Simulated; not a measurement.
## Run report: Eu2I2O, geometry relaxation (part 1 of 3)

System: Eu2I2O (P1, 20 atoms in the cell).
Method: DFT PBE+U, scalar-relativistic, plane waves, PAW, Ueff = 6 eV on Eu f, spin-polarised.

The structure derives from a Materials Project entry. It belongs to a series of runs on one base structure; here: the perfect supercell shaken and relaxed. Figures and captions count atoms from 1; the log counts them from 0 in places.

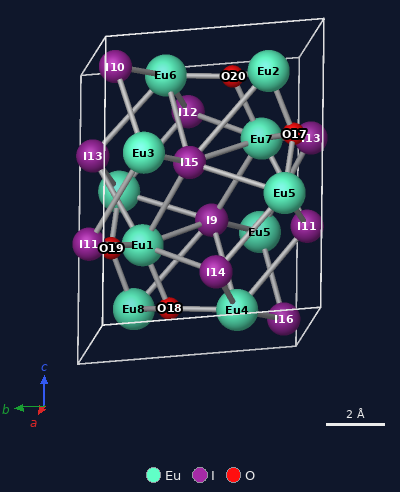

The structure as given in the input (ball-and-stick view of the cell of the calculation, seen at an oblique angle; atoms are numbered from 1 in the order of the input). An atom can appear more than once, as a periodic image.

## Input file
```yaml
crystal:
  lattice:
    - [7.501665329, 3.2393138246, -0.0805559551]
    - [-3.5834047665, 3.2393138246, -6.5912652783]
    - [-3.9182605625, 6.4786276492, 6.6718212334]
  atoms:
    - { symbol: Eu, position: [0.5843385612, 0.75499658, 0.340396639], spin: 7.36 }
    - { symbol: Eu, position: [0.0670469243, 0.2434025798, 0.8424152483], spin: 7.36 }
    - { symbol: Eu, position: [-0.0042428707, 0.8193594114, 0.5855312681], spin: 7.36 }
    - { symbol: Eu, position: [0.495876531, 0.3275028884, 0.0778312986], spin: 7.36 }
    - { symbol: Eu, position: [0.9913387939, 0.1722649888, 0.4050795645], spin: 7.36 }
    - { symbol: Eu, position: [0.4973571601, 0.6664506494, 0.9113211487], spin: 7.36 }
    - { symbol: Eu, position: [0.4221606076, 0.2324986225, 0.6554528038], spin: 7.36 }
    - { symbol: Eu, position: [0.9233835244, 0.7538970891, 0.1648261031], spin: 7.36 }
    - { symbol: I, position: [0.7276148437, 0.4232810467, 0.4260923531] }
    - { symbol: I, position: [0.2243825946, 0.9290520681, 0.9216070087] }
    - { symbol: I, position: [0.3262118004, 0.0297151863, 0.32636995] }
    - { symbol: I, position: [0.8328199403, 0.5255196361, 0.8223045741] }
    - { symbol: I, position: [0.6782076927, 0.9776411757, 0.6762294865] }
    - { symbol: I, position: [0.1665424783, 0.4632940901, 0.1738516214] }
    - { symbol: I, position: [0.2703442982, 0.5790672908, 0.5739432745] }
    - { symbol: I, position: [0.7854651488, 0.0811867396, 0.0701880938] }
    - { symbol: O, position: [0.1260339893, 0.1197138701, 0.6252275133] }
    - { symbol: O, position: [0.6261623404, 0.6246538953, 0.1191332686] }
    - { symbol: O, position: [0.8762254286, 0.8670082333, 0.3764648376] }
    - { symbol: O, position: [0.3725913156, 0.3745440598, 0.8728536422] }
basis:
  ecutwfc: 420
  xc_grid: 2
kpoints:
  mp_grid: { grid: [2, 2, 2], shift: [0.0, 0.0, 0.0] }
hamiltonian:
  xc: pbe
  hubbard: { sites: [{ species: Eu, l: f, u_eff: 6.0 }] }
scf:
  occupations: { method: gaussian, width: 0.02 }
  lower_state_search: "off"
output:
  forces: true
  stress: false
  eigenvalues: true
  populations: true
magnetization:
  spin_polarized: true
relax:
  adjacent_minimum: "off"
  f_tol: 0.03
  max_steps: 25
```

Hardware: 8 threads of AMD EPYC (Zen 5), 32 GiB of memory available, shared host.

Launch command:
```bash
dft run input.yaml --threads 8 --pin off --max-ram 14336MiB --backend cpu --events-out ev --progress --plain --runs-dir out
```

## Log
```
Eu: projections on atomic orbitals take those of the free atom [Kr 4d10] 4f7 5s2 5p6 5d0 6s2, of charge +0.00 (hamiltonian.pseudopotentials.projection_atoms); the dataset's partial waves leave at most 1.0e-3 of an orbital's norm unspanned inside its sphere
I: projections on atomic orbitals take those of the free atom [Kr] 4d10 5s2 5p5, of charge +0.00 (hamiltonian.pseudopotentials.projection_atoms); the dataset's partial waves leave at most 9.4e-6 of an orbital's norm unspanned inside its sphere
O: projections on atomic orbitals take those of the free atom [He] 2s2 2p4, of charge +0.00 (hamiltonian.pseudopotentials.projection_atoms); the dataset's partial waves leave at most 1.9e-8 of an orbital's norm unspanned inside its sphere
Engine: dft, x86_64-unknown-linux-gnu
Pseudopotentials: kind: paw
Pseudopotential: Eu, paw, valence charge 17, recommended cutoff 420 eV (normal), Eu.paw
Pseudopotential: I, paw, valence charge 17, recommended cutoff 420 eV (normal), I.paw
Pseudopotential: O, paw, valence charge 6, recommended cutoff 420 eV (normal), O.paw
Functional definition: PBE
  parameter kappa = 0.804
  parameter beta = 0.06672455060314922
  exchange = pbe_x(kappa = kappa, mu = beta*pi^2/3)
  correlation = pbe_c(beta = beta)
Crystal: 20 atoms, lattice volume = 644.418 Å³
Basis set: ecut = 420 eV, 12615 PW (Γ), exchange–correlation on 120×120×144 points (8 copies of the dense FFT grid, shifted against one another)
Bands: 213, of which v1, the nominal top of the filled ones, is band 148 counted from 1 (147 counted from 0)
Symmetry: 1 space group operations
Space group: P1 (ITA 1), of the structure as read, at distance tolerance 8.6e-5 Å
Magnetic group: BNS 1.1 (UNI 1), of the structure as read, at distance tolerance 8.6e-5 Å
k-points: 8
Non-local potential: Eu, projectors of the file, l = 0: 3, l = 1: 2, l = 2: 2, l = 3: 3
Non-local potential: I, projectors of the file, l = 0: 2, l = 1: 2, l = 2: 2, l = 3: 2
Non-local potential: O, projectors of the file, l = 0: 2, l = 1: 2, l = 2: 1
PAW form: soft (Blöchl's): semilocal exchange-correlation on the pseudo side does not see the compensation charge
PAW one-centre angular grid: Eu, 590 points (default); XC on 64 Gauss nodes
PAW one-centre angular grid: I, 590 points (default); XC on 64 Gauss nodes
PAW one-centre angular grid: O, 110 points (default); XC on 64 Gauss nodes
Initial density: superposition of atomic densities (chi_scale 0.1, normalization cell, long waves kept (reshape's long-wave potential 0.22 eV rms))
Starting moments: Σ|m| = 58.88 μB on 8 of 20 sites
Initial wavefunctions: pseudopotential atomic-orbital guess
Functional: x = pbe(κ = 0.804, μ = 0.2195149727645171), c = pbe(β = 0.06672455060314922)
SCF iter   1: F=—  HF=-132526.793956 eV  |F-HF|=—  |Δ(HF+E_count)|=         —  Δρ=2.27e-1 (↑2.27e-1 ↓1.66e-1)  dr2=4.28e1  dr2_m=2.25e2  M=56.000 μB ∫|m|=58.571 μB  β_m=1.00  ethr=3.10e-3  ⟨swp⟩=6.8  Hψ=14084  notcnv=0  defer=10
preconditioner: auto → Resta (q_TF=auto, 2.397 Å⁻¹)  ε∞=3.6  [insulator: Δε(μ)=2.043 eV  Ē_g=12.758 eV  σ=0.020 eV  W_gap=1.00  n_scr=146 (ndim 8)  ℏωp=20.5 eV  f_vac=0.003  D(μ)=0.00/eV (n_scr^D=0)  ε∞_Penn≈3.6]
spin=Collinear: Resta preconditioning applied to the charge; magnetization (m = ρ↑ − ρ↓) channel mixes plain (no charge-response kernel on spin).
SCF iter   2: F=—  HF=-132474.401741 eV  |F-HF|=—  |Δ(HF+E_count)|=    5.24e1  Δρ=4.39e-2 (↑4.39e-2 ↓1.80e-2)  dr2=1.02e1  dr2_m=4.81e0  M=56.000 μB ∫|m|=57.437 μB  β_m=1.00  ethr=3.10e-3  ⟨swp⟩=4.6  Hψ=7789  notcnv=0  defer=500
SCF iter   3: F=—  HF=-132491.573633 eV  |F-HF|=—  |Δ(HF+E_count)|=    1.72e1  Δρ=1.12e-2 (↑1.12e-2 ↓7.28e-3)  dr2=2.00e0  dr2_m=8.44e-2  M=56.000 μB ∫|m|=57.151 μB  β_m=1.00  ethr=3.10e-3  ⟨swp⟩=5.8  Hψ=6639  notcnv=0  defer=510
SCF iter   4: F=—  HF=-132511.281399 eV  |F-HF|=—  |Δ(HF+E_count)|=    1.97e1  Δρ=6.60e-3 (↑6.60e-3 ↓2.90e-3)  dr2=2.11e-1  dr2_m=8.65e-2  M=56.000 μB ∫|m|=57.062 μB  β_m=0.30  ethr=6.75e-4  ⟨swp⟩=6.3  Hψ=7834  notcnv=0  defer=502
SCF iter   5: F=—  HF=-132524.534724 eV  |F-HF|=—  |Δ(HF+E_count)|=    1.33e1  Δρ=4.16e-3 (↑4.16e-3 ↓4.13e-3)  dr2=6.72e-2  dr2_m=8.72e-2  M=56.000 μB ∫|m|=57.049 μB  β_m=0.30  ethr=7.13e-5  ⟨swp⟩=4.8  Hψ=6142  notcnv=0  defer=495
SCF iter   6: F=—  HF=-132529.679846 eV  |F-HF|=—  |Δ(HF+E_count)|=    5.15e0  Δρ=5.09e-3 (↑5.09e-3 ↓3.69e-3)  dr2=3.73e-2  dr2_m=1.03e-1  M=56.000 μB ∫|m|=57.030 μB  β_m=0.30  ethr=2.27e-5  ⟨swp⟩=6.5  Hψ=6930  notcnv=0  defer=502
SCF iter   7: F=—  HF=-132532.892885 eV  |F-HF|=—  |Δ(HF+E_count)|=    3.21e0  Δρ=3.60e-3 (↑2.91e-3 ↓3.60e-3)  dr2=3.84e-3  dr2_m=6.20e-2  M=56.000 μB ∫|m|=57.025 μB  β_m=0.30  ethr=1.26e-5  ⟨swp⟩=4.4  Hψ=7061  notcnv=0  defer=495
SCF iter   8: F=—  HF=-132534.154984 eV  |F-HF|=—  |Δ(HF+E_count)|=    1.26e0  Δρ=2.96e-3 (↑2.96e-3 ↓2.92e-3)  dr2=1.29e-3  dr2_m=5.09e-2  M=56.000 μB ∫|m|=57.024 μB  β_m=0.30  ethr=1.30e-6  ⟨swp⟩=4.7  Hψ=6814  notcnv=0  defer=495
Mixer restart at iter 8: flushing history
spin-set hold released at iteration 8 (site moments contracting): the magnetisation degrees of freedom join the quasi-Newton model from the next iteration; the mixer history was flushed
SCF iter   9: F=—  HF=-132534.758243 eV  |F-HF|=—  |Δ(HF+E_count)|=   6.03e-1  Δρ=2.45e-3 (↑2.22e-3 ↓2.45e-3)  dr2=5.25e-4  dr2_m=3.21e-2  M=56.000 μB ∫|m|=57.027 μB  β_m=0.65  ethr=4.35e-7  ⟨swp⟩=3.1  Hψ=6460  notcnv=0  defer=495
SCF iter  10: F=—  HF=-132535.372068 eV  |F-HF|=—  |Δ(HF+E_count)|=   6.14e-1  Δρ=1.15e-3 (↑1.15e-3 ↓4.35e-4)  dr2=3.08e-3  dr2_m=3.57e-3  M=56.000 μB ∫|m|=57.037 μB  β_m=0.62  ethr=1.78e-7  ⟨swp⟩=5.1  Hψ=8749  notcnv=0  defer=495
SCF iter  11: F=—  HF=-132535.370666 eV  |F-HF|=—  |Δ(HF+E_count)|=   1.40e-3  Δρ=3.43e-4 (↑2.39e-4 ↓3.43e-4)  dr2=9.53e-5  dr2_m=4.90e-4  M=56.000 μB ∫|m|=57.042 μB  β_m=0.72  ethr=1.78e-7  ⟨swp⟩=3.3  Hψ=5719  notcnv=0  defer=495
SCF iter  12: F=—  HF=-132535.371195 eV  |F-HF|=—  |Δ(HF+E_count)|=   5.29e-4  Δρ=8.89e-5 (↑8.89e-5 ↓8.20e-5)  dr2=9.74e-6  dr2_m=4.12e-5  M=56.000 μB ∫|m|=57.046 μB  β_m=0.86  ethr=7.60e-9  ⟨swp⟩=24.1  Hψ=31163  notcnv=0
SCF iter  13: F=-132535.371215 eV  HF=-132535.371236 eV  |F-HF|=2.09e-5  |Δ(HF+E_count)|=   4.13e-5  Δρ=3.43e-5 (↑3.43e-5 ↓3.43e-5)  dr2=2.24e-5  dr2_m=1.29e-6  M=56.000 μB ∫|m|=57.047 μB  ethr=3.29e-9  ⟨swp⟩=9.5  Hψ=14198  notcnv=0
SCF 1 converged in 13 iterations: F = -132535.371215 eV  dr2 = 2.24e-5
  greatest PAW one-centre occupation: 1.000 electrons in one spin orbital (limit 2), on the Eu atom at site 3 (counted from 0), in its partial waves of l = 0
relax step   1: F+E_penalty+E_count = -132535.37121525 eV  Δ(F+E_penalty+E_count) = +0.000e0 eV  max|allowed force component| = 6.026e-1 eV/Å  Δτ_max = 0.0000 Å  (13 SCF iters, dr2 threshold 2.25e-5 eV, accepted)
Initial density: handed on by an earlier stage of this run
Starting moments: Σ|m| = 58.88 μB on 8 of 20 sites; this step starts from the density that it was given
Initial wavefunctions: those handed on with the density
iter 1 solved again at ethr=7.64e-4 eV; its pass at ethr=3.10e-3 eV (dr2=2.26e0 eV) is discarded
SCF iter   1: F=—  HF=-132516.405952 eV  |F-HF|=—  |Δ(HF+E_count)|=         —  Δρ=8.19e-2 (↑8.19e-2 ↓6.09e-2)  dr2=2.26e0  dr2_m=3.00e1  M=56.000 μB ∫|m|=57.026 μB  β_m=0.30  ethr=7.64e-4  ⟨swp⟩=1.1  Hψ=15873  notcnv=0  defer=475
preconditioner: auto → Resta (q_TF=auto, 2.397 Å⁻¹)  ε∞=3.5  [insulator: Δε(μ)=2.154 eV  Ē_g=13.205 eV  σ=0.020 eV  W_gap=1.00  n_scr=146 (ndim 8)  ℏωp=20.7 eV  f_vac=0.072  D(μ)=0.00/eV (n_scr^D=0)  ε∞_Penn≈3.5]
spin=Collinear: Resta preconditioning applied to the charge; magnetization (m = ρ↑ − ρ↓) channel mixes plain (no charge-response kernel on spin).
SCF iter   2: F=—  HF=-132525.456803 eV  |F-HF|=—  |Δ(HF+E_count)|=    9.05e0  Δρ=5.82e-2 (↑5.82e-2 ↓4.50e-2)  dr2=6.95e-1  dr2_m=1.57e1  M=56.000 μB ∫|m|=57.035 μB  β_m=0.65  ethr=7.62e-4  ⟨swp⟩=2.6  Hψ=5468  notcnv=0  defer=475
SCF iter   3: F=—  HF=-132535.508862 eV  |F-HF|=—  |Δ(HF+E_count)|=    1.01e1  Δρ=4.87e-3 (↑4.87e-3 ↓3.91e-3)  dr2=2.50e-1  dr2_m=4.77e-2  M=56.000 μB ∫|m|=57.022 μB  β_m=0.61  ethr=2.35e-4  ⟨swp⟩=5.2  Hψ=8593  notcnv=0  defer=499
SCF iter   4: F=—  HF=-132535.452988 eV  |F-HF|=—  |Δ(HF+E_count)|=   5.59e-2  Δρ=1.52e-3 (↑1.30e-3 ↓1.52e-3)  dr2=3.02e-2  dr2_m=3.86e-3  M=56.000 μB ∫|m|=57.043 μB  β_m=0.58  ethr=8.46e-5  ⟨swp⟩=3.6  Hψ=6799  notcnv=0  defer=502
SCF iter   5: F=—  HF=-132535.447761 eV  |F-HF|=—  |Δ(HF+E_count)|=   5.23e-3  Δρ=3.92e-4 (↑3.19e-4 ↓3.92e-4)  dr2=1.06e-3  dr2_m=4.33e-4  M=56.000 μB ∫|m|=57.044 μB  β_m=0.66  ethr=1.02e-5  ⟨swp⟩=2.6  Hψ=5272  notcnv=0  defer=502
SCF iter   6: F=—  HF=-132535.448475 eV  |F-HF|=—  |Δ(HF+E_count)|=   7.15e-4  Δρ=2.43e-4 (↑2.43e-4 ↓2.10e-4)  dr2=9.47e-4  dr2_m=7.10e-5  M=56.000 μB ∫|m|=57.044 μB  β_m=0.59  ethr=3.59e-7  ⟨swp⟩=2.0  Hψ=5217  notcnv=0  defer=502
SCF iter   7: F=—  HF=-132535.448372 eV  |F-HF|=—  |Δ(HF+E_count)|=   1.03e-4  Δρ=3.89e-5 (↑3.89e-5 ↓3.37e-5)  dr2=4.29e-5  dr2_m=2.15e-6  M=56.000 μB ∫|m|=57.046 μB  β_m=0.80  ethr=3.20e-7  ⟨swp⟩=2.0  Hψ=5061  notcnv=0  defer=502
SCF iter   8: F=—  HF=-132535.448411 eV  |F-HF|=—  |Δ(HF+E_count)|=   3.83e-5  Δρ=3.55e-5 (↑3.55e-5 ↓3.51e-5)  dr2=3.19e-5  dr2_m=1.59e-7  M=56.000 μB ∫|m|=57.046 μB  β_m=0.69  ethr=7.67e-9  ⟨swp⟩=22.1  Hψ=24037  notcnv=0
SCF iter   9: F=-132535.448410 eV  HF=-132535.448410 eV  |F-HF|=2.58e-8  |Δ(HF+E_count)|=   7.50e-7  Δρ=1.05e-5 (↑1.05e-5 ↓8.04e-6)  dr2=2.68e-6  dr2_m=5.62e-8  M=56.000 μB ∫|m|=57.047 μB  ethr=7.67e-9  ⟨swp⟩=5.6  Hψ=12435  notcnv=0
SCF 2 converged in 9 iterations: F = -132535.448410 eV  dr2 = 2.68e-6
  greatest PAW one-centre occupation: 1.000 electrons in one spin orbital (limit 2), on the Eu atom at site 6 (counted from 0), in its partial waves of l = 0
relax step   2: F+E_penalty+E_count = -132535.44841010 eV  Δ(F+E_penalty+E_count) = -7.719e-2 eV  max|allowed force component| = 7.152e-1 eV/Å  Δτ_max = 0.1709 Å  (9 SCF iters, dr2 threshold 2.27e-5 eV, accepted)
SCF iter   1: F=—  HF=-132531.593763 eV  |F-HF|=—  |Δ(HF+E_count)|=         —  Δρ=3.91e-2 (↑3.91e-2 ↓2.92e-2)  dr2=4.81e-1  dr2_m=6.84e0  M=56.000 μB ∫|m|=57.040 μB  β_m=0.30  ethr=2.69e-3  ⟨swp⟩=5.8  Hψ=9499  notcnv=0  defer=465
preconditioner: auto → Resta (q_TF=auto, 2.397 Å⁻¹)  ε∞=3.4  [insulator: Δε(μ)=2.109 eV  Ē_g=13.225 eV  σ=0.020 eV  W_gap=1.00  n_scr=146 (ndim 8)  ℏωp=20.7 eV  f_vac=0.073  D(μ)=0.00/eV (n_scr^D=0)  ε∞_Penn≈3.4]
spin=Collinear: Resta preconditioning applied to the charge; magnetization (m = ρ↑ − ρ↓) channel mixes plain (no charge-response kernel on spin).
SCF iter   2: F=—  HF=-132533.467427 eV  |F-HF|=—  |Δ(HF+E_count)|=    1.87e0  Δρ=2.77e-2 (↑2.77e-2 ↓2.15e-2)  dr2=1.54e-1  dr2_m=3.56e0  M=56.000 μB ∫|m|=57.040 μB  β_m=0.65  ethr=1.63e-4  ⟨swp⟩=2.7  Hψ=6484  notcnv=0  defer=500
SCF iter   3: F=—  HF=-132535.641813 eV  |F-HF|=—  |Δ(HF+E_count)|=    2.17e0  Δρ=2.33e-3 (↑2.33e-3 ↓1.96e-3)  dr2=6.94e-2  dr2_m=9.34e-3  M=56.000 μB ∫|m|=57.036 μB  β_m=0.60  ethr=5.19e-5  ⟨swp⟩=4.9  Hψ=8415  notcnv=0  defer=500
SCF iter   4: F=—  HF=-132535.628127 eV  |F-HF|=—  |Δ(HF+E_count)|=   1.37e-2  Δρ=7.06e-4 (↑6.22e-4 ↓7.06e-4)  dr2=7.35e-3  dr2_m=7.25e-4  M=56.000 μB ∫|m|=57.041 μB  β_m=0.58  ethr=2.35e-5  ⟨swp⟩=3.6  Hψ=5789  notcnv=0  defer=500
SCF iter   5: F=—  HF=-132535.627519 eV  |F-HF|=—  |Δ(HF+E_count)|=   6.07e-4  Δρ=1.76e-4 (↑1.76e-4 ↓1.66e-4)  dr2=2.96e-4  dr2_m=9.02e-5  M=56.000 μB ∫|m|=57.041 μB  β_m=0.63  ethr=2.48e-6  ⟨swp⟩=2.0  Hψ=5678  notcnv=0  defer=500
SCF iter   6: F=—  HF=-132535.627548 eV  |F-HF|=—  |Δ(HF+E_count)|=   2.87e-5  Δρ=8.51e-5 (↑8.51e-5 ↓7.94e-5)  dr2=1.26e-4  dr2_m=1.10e-5  M=56.000 μB ∫|m|=57.041 μB  β_m=0.60  ethr=1.00e-7  ⟨swp⟩=2.0  Hψ=5109  notcnv=0  defer=500
SCF iter   7: F=-132535.627563 eV  HF=-132535.627556 eV  |F-HF|=7.74e-6  |Δ(HF+E_count)|=   7.69e-6  Δρ=1.70e-5 (↑1.63e-5 ↓1.70e-5)  dr2=1.10e-5  dr2_m=2.21e-7  M=56.000 μB ∫|m|=57.042 μB  ethr=1.08e-8  ⟨swp⟩=17.9  Hψ=22209  notcnv=0
SCF 3 converged in 7 iterations: F = -132535.627563 eV  dr2 = 1.10e-5
relax step   3: F+E_penalty+E_count = -132535.62756340 eV  Δ(F+E_penalty+E_count) = -1.792e-1 eV  max|allowed force component| = 1.711e-2 eV/Å  Δτ_max = 0.1140 Å  (7 SCF iters, dr2 threshold 3.20e-5 eV, accepted)
iter 1 solved again at ethr=3.71e-9 eV; its pass at ethr=3.10e-3 eV (dr2=1.10e-5 eV) is discarded
SCF iter   1: F=—  HF=-132535.627556 eV  |F-HF|=—  |Δ(HF+E_count)|=         —  Δρ=1.69e-5 (↑1.63e-5 ↓1.69e-5)  dr2=1.10e-5  dr2_m=2.19e-7  M=56.000 μB ∫|m|=57.042 μB  β_m=0.30  ethr=3.71e-9  ⟨swp⟩=1.0  Hψ=7968  notcnv=0
preconditioner: auto → Resta (q_TF=auto, 2.397 Å⁻¹)  ε∞=3.4  [insulator: Δε(μ)=2.090 eV  Ē_g=13.226 eV  σ=0.020 eV  W_gap=1.00  n_scr=146 (ndim 8)  ℏωp=20.7 eV  f_vac=0.072  D(μ)=0.00/eV (n_scr^D=0)  ε∞_Penn≈3.4]
spin=Collinear: Resta preconditioning applied to the charge; magnetization (m = ρ↑ − ρ↓) channel mixes plain (no charge-response kernel on spin).
SCF iter   2: F=—  HF=-132535.627559 eV  |F-HF|=—  |Δ(HF+E_count)|=   3.20e-6  Δρ=1.35e-5 (↑1.31e-5 ↓1.35e-5)  dr2=7.42e-6  dr2_m=1.28e-7  M=56.000 μB ∫|m|=57.042 μB  β_m=0.65  ethr=3.71e-9  ⟨swp⟩=1.0  Hψ=2908  notcnv=0
SCF iter   3: F=—  HF=-132535.627566 eV  |F-HF|=—  |Δ(HF+E_count)|=   7.05e-6  Δρ=5.16e-6 (↑5.16e-6 ↓4.44e-6)  dr2=5.73e-7  dr2_m=7.15e-9  M=56.000 μB ∫|m|=57.042 μB  β_m=0.58  ethr=2.51e-9  ⟨swp⟩=2.0  Hψ=4396  notcnv=0
SCF iter   4: F=-132535.627566 eV  HF=-132535.627566 eV  |F-HF|=2.45e-8  |Δ(HF+E_count)|=   2.88e-8  Δρ=1.56e-6 (↑1.56e-6 ↓1.49e-6)  dr2=5.71e-8  dr2_m=2.53e-9  M=56.000 μB ∫|m|=57.042 μB  ethr=3.38e-11  ⟨swp⟩=6.6  Hψ=14196  notcnv=0
SCF 4 converged in 4 iterations: F = -132535.627566 eV  dr2 = 5.71e-8
relax step   4: F+E_penalty+E_count = -132535.62756596 eV  Δ(F+E_penalty+E_count) = -2.559e-6 eV  max|allowed force component| = 1.694e-2 eV/Å  Δτ_max = 0.0000 Å  (4 SCF iters, accepted)
```

The PBE+U relaxation behind this (20 atoms in its input) took 40 s of wall time on 8 threads of AMD EPYC 9R45 (Zen 5). The machine was shared, so the time is rough. The program was a development build.
